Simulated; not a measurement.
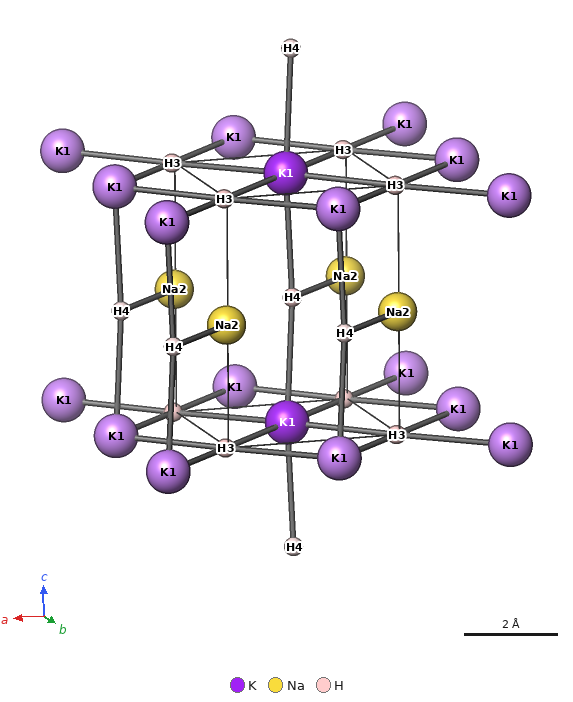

**Figure 1.** The input geometry (ball-and-stick view of the cell of the calculation, set on other vectors, seen at an oblique angle; neighbours outside the cell are drawn fainter; atoms are numbered from 1 in the order of the input).

**KNaH₂: single-point calculation**

The run: single-point calculation of KNaH₂ (P1, 4 atoms in the cell). Method and program: DFT PBE, scalar-relativistic, plane waves, PAW, no spin polarisation.

The structure derives from a Materials Project entry. It belongs to a series of runs on one base structure; here: all atoms moved at random, cell strained at random. Figures and captions count atoms from 1; the log counts them from 0 in places.

**Input**
```yaml
crystal:
  lattice:
    - [3.9080040243, 0.0351462346, -0.0357515518]
    - [0.0351462346, 3.8459590031, 0.03783233]
    - [-0.0504409815, 0.0533767, 5.4899537251]
  atoms:
    - { symbol: K, position: [0.5112126322, 0.4924773335, 0.0053412819] }
    - { symbol: Na, position: [0.0149977546, -0.0120241074, 0.4952919532] }
    - { symbol: H, position: [-0.0346396852, -0.0072477693, -0.0053356614] }
    - { symbol: H, position: [0.5084292984, 0.5267918999, 0.5047024263] }
basis:
  ecutwfc: 420
kpoints:
  mp_grid: { grid: [8, 8, 6] }
hamiltonian:
  xc: pbe
scf:
  occupations: { method: gaussian, width: 0.02 }
output:
  forces: true
  stress: true
  eigenvalues: true
```

Machine: 1 thread of an Arm (aarch64) CPU, shared host.

Command:
```bash
dft run input.yaml --threads 1 --pin off --max-ram 1331MiB --backend cpu --events-out ev --progress --plain --runs-dir out
```

**Log**
```
Engine: dft, aarch64-unknown-linux-gnu
Pseudopotentials: kind: paw
Pseudopotential: K, paw, valence charge 9, recommended cutoff 420 eV (normal), K.paw
Pseudopotential: Na, paw, valence charge 9, recommended cutoff 420 eV (normal), Na.paw
Pseudopotential: H, paw, valence charge 1, recommended cutoff 420 eV (normal), H.paw
Functional definition: PBE
  parameter kappa = 0.804
  parameter beta = 0.06672455060314922
  exchange = pbe_x(kappa = kappa, mu = beta*pi^2/3)
  correlation = pbe_c(beta = beta)
Crystal: 4 atoms, lattice volume = 82.492 Å³
Basis set: ecut = 420 eV, 1625 PW (Γ), exchange–correlation on 54×54×80 points (8 copies of the dense FFT grid, shifted against one another)
Bands: 14, of which v1, the nominal top of the filled ones, is band 10 counted from 1 (9 counted from 0)
Symmetry: 1 space group operations
Space group: P1 (ITA 1), of the structure as read, at distance tolerance 4.4e-5 Å
k-points: 196 of 384 (time reversal used)
Non-local potential: K, projectors of the file, l = 0: 3, l = 1: 2, l = 2: 2
Non-local potential: Na, projectors of the file, l = 0: 3, l = 1: 2, l = 2: 1
Non-local potential: H, projectors of the file, l = 0: 2, l = 1: 1
PAW form: soft (Blöchl's): semilocal exchange-correlation on the pseudo side does not see the compensation charge
PAW one-centre angular grid: K, 110 points (default); XC on 64 Gauss nodes
PAW one-centre angular grid: Na, 110 points (default); XC on 64 Gauss nodes
PAW one-centre angular grid: H, 110 points (default); XC on 64 Gauss nodes
Initial density: superposition of atomic densities (neutral atoms: chi_scale 0, normalization atom), corrected by the library's trained network
Initial wavefunctions: pseudopotential atomic-orbital guess
Functional: x = pbe(κ = 0.804, μ = 0.2195149727645171), c = pbe(β = 0.06672455060314922)
SCF iter   1: F=—  HF=-3056.461520 eV  |F-HF|=—  |Δ(HF+E_count)|=         —  Δρ=7.19e-4  dr2=1.59e-3  ethr=1.77e-3  ⟨swp⟩=7.0  Hψ=17704  notcnv=0
preconditioner: auto → none  [insulator: Δε(μ)=2.419 eV  Ē_g=13.357 eV  σ=0.020 eV  W_gap=1.00  n_scr=14 (ndim 8)  ℏωp=12.9 eV  f_vac=0.013  D(μ)=0.00/eV (n_scr^D=0)  ε∞_Penn≈1.9]
SCF iter   2: F=—  HF=-3056.460218 eV  |F-HF|=—  |Δ(HF+E_count)|=   1.30e-3  Δρ=3.39e-4  dr2=1.78e-4  ethr=7.96e-6  ⟨swp⟩=2.0  Hψ=6633  notcnv=0
SCF iter   3: F=—  HF=-3056.460273 eV  |F-HF|=—  |Δ(HF+E_count)|=   5.51e-5  Δρ=1.40e-4  dr2=1.63e-5  ethr=8.91e-7  ⟨swp⟩=2.9  Hψ=5256  notcnv=0
SCF iter   4: F=—  HF=-3056.460282 eV  |F-HF|=—  |Δ(HF+E_count)|=   8.93e-6  Δρ=3.37e-5  dr2=8.87e-7  ethr=8.17e-8  ⟨swp⟩=2.0  Hψ=4338  notcnv=0
iter 5 did not close the SCF: its close was put off for the readings that it lacked (scf_convergence_deferred on its scf_iter line)
SCF iter   5: F=-3056.460284 eV  HF=-3056.460283 eV  |F-HF|=9.14e-8  |Δ(HF+E_count)|=   1.55e-6  Δρ=8.23e-6  dr2=3.83e-8  ethr=4.44e-9  ⟨swp⟩=2.0  Hψ=3724  notcnv=0
SCF iter   6: F=-3056.460284 eV  HF=-3056.460284 eV  |F-HF|=7.14e-9  |Δ(HF+E_count)|=   9.74e-8  Δρ=2.76e-6  dr2=6.13e-9  ethr=1.92e-10  ⟨swp⟩=2.2  Hψ=9314  notcnv=0
SCF 1 converged in 6 iterations: F = -3056.460284 eV  dr2 = 6.13e-9
  greatest PAW one-centre occupation: 0.999 electrons in one spin orbital (limit 2), on the Na atom at site 1 (counted from 0), in its partial waves of l = 0
```

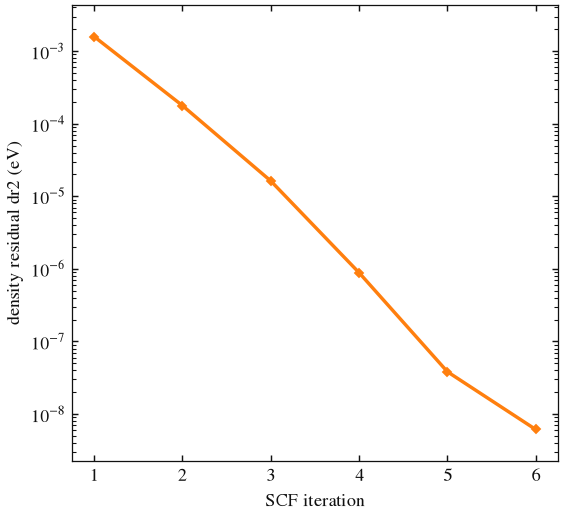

**Figure 2.** Convergence of the self-consistent field: density residual dr2 against the SCF iteration. The residual falls at every step.

```
SCF converged after 6 iterations
Free energy (F): -3056.460284 eV
Harris-Foulkes:  -3056.460284 eV  (|F-HF|=7.14e-9)
Internal energy: -3056.460284 eV  (E = F + TS)
E sigma→0 (E₀):  -3056.460284 eV
Fermi energy:    2.034330 eV
--- Per-component energies (eV) ---
  E_band       = -360.144541
  E_kinetic    = 400.169762
  E_local      = -2039.607134  (includes V_loc(G=0)·N_el)
  E_nonlocal   = 130.213876
  E_hartree    = 728.254586
  E_xc         = -191.650834
  E_vxc        = -237.540406  (∫ρ·V_xc dr)
  E_paw        = -1045.880829  (= ΣΔE_a)
  E_vpaw       = -69.887870  (= ΣTr[D̂ρ^β])
  E_aug_tail   = -0.002234  (compensation charges beyond the density's cutoff)
  E_ewald      = -1037.957477
  E_smearing   = -0.000000  (= −TS)
  E_closure    = -0.000000  (closes the sum)
  Σ components = -3056.460284   (vs F -3056.460284, Δ=0.00e0)
--- Forces (eV/Å), atoms counted from 1 ---
  atom   1  K     -0.17700674     0.02775193    -0.07929762
  atom   2  Na    -0.04322251    -0.03618326     0.07696587
  atom   3  H      0.25831100     0.00167596     0.05807002
  atom   4  H     -0.03808098     0.00674803    -0.05570932
  max |Σ_I F_I| component: 2.89e-5 eV/Å
--- Stress (GPa, compression-positive) ---
       -1.282913      -0.173515       0.233894
       -0.173515      -0.708411      -0.234314
        0.233894      -0.234314      -1.277785
  P = ⅓ Tr σ = -1.0897 GPa (-10.897 kbar)
--- Band table (eV; the first three rows and the last of 196) ---
  k-point 0: bands = ["-50.4341", "-28.0247", "-22.3496", "-22.3441", "-22.3354", "-11.5597", "-11.4394", "-11.4251", "-1.7368", "0.3682", "5.4152", "6.9984", "8.1529", "9.6109"]
  k-point 1: bands = ["-50.4341", "-28.0246", "-22.3497", "-22.3441", "-22.3354", "-11.5654", "-11.4393", "-11.4250", "-1.6050", "0.2261", "5.4729", "7.0576", "7.9742", "9.1102"]
  k-point 2: bands = ["-50.4341", "-28.0245", "-22.3497", "-22.3441", "-22.3354", "-11.5769", "-11.4391", "-11.4249", "-1.2412", "-0.1653", "5.7681", "7.1839", "7.3031", "8.7546"]
  k-point 195: bands = ["-50.4334", "-27.9915", "-22.3566", "-22.3493", "-22.3428", "-11.6448", "-11.6172", "-11.5208", "0.3289", "0.8028", "5.0289", "5.1706", "6.7660", "7.2683"]
```

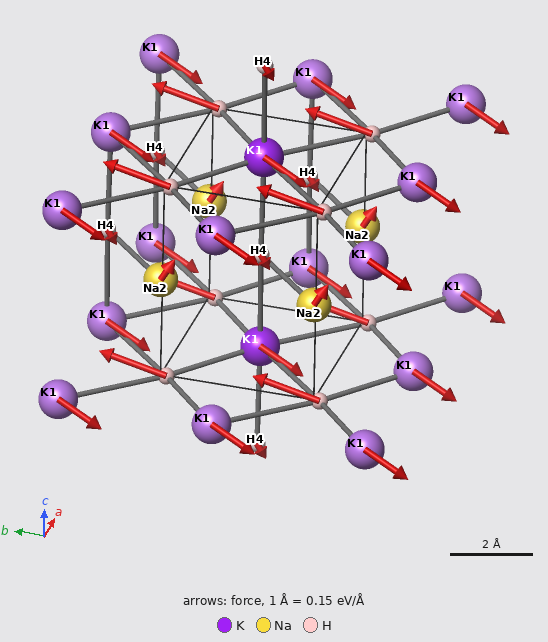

**Figure 3.** Forces on the atoms as red arrows (ball-and-stick view of the cell of the calculation, set on other vectors, seen at an oblique angle; neighbours outside the cell are drawn fainter; atoms are numbered from 1 in the order of the input). The largest act on H3 (0.26 eV/Å); K1 (0.20 eV/Å); Na2 (0.10 eV/Å). The geometry is not a stationary point of this energy.

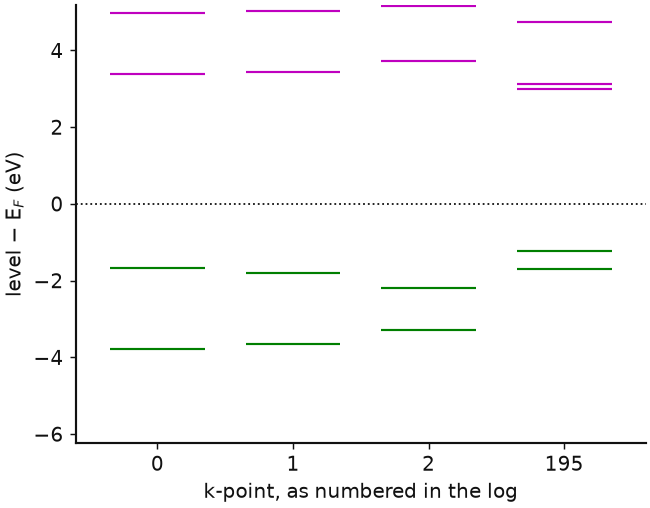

**Figure 4.** Kohn–Sham levels near the Fermi level (dotted) at the few k-points that the log prints; levels within 0.02 eV of each other stand side by side. Among these points the highest filled and lowest empty levels are 4.23 eV apart; the gap on the full mesh, 2.46 eV, has an edge at a point that isn't printed.

**Results in brief**

```json
{"quantity": "outcome", "value": "converged"}
{"quantity": "space group (tolerance 0.01 Å)", "value": "P1 (1)"}
{"quantity": "electrons treated", "value": "20"}
{"quantity": "free energy", "value": "−3056.4603 eV"}
{"quantity": "Fermi energy", "value": "2.034 eV"}
{"quantity": "gap on the k-point mesh", "value": "2.46 eV"}
{"quantity": "pressure", "value": "−1.09 GPa"}
{"quantity": "largest force (length of the vector)", "value": "0.265 eV/Å"}
{"quantity": "wall time", "value": "25 s"}
{"quantity": "peak memory", "value": "0.51 GiB"}
```
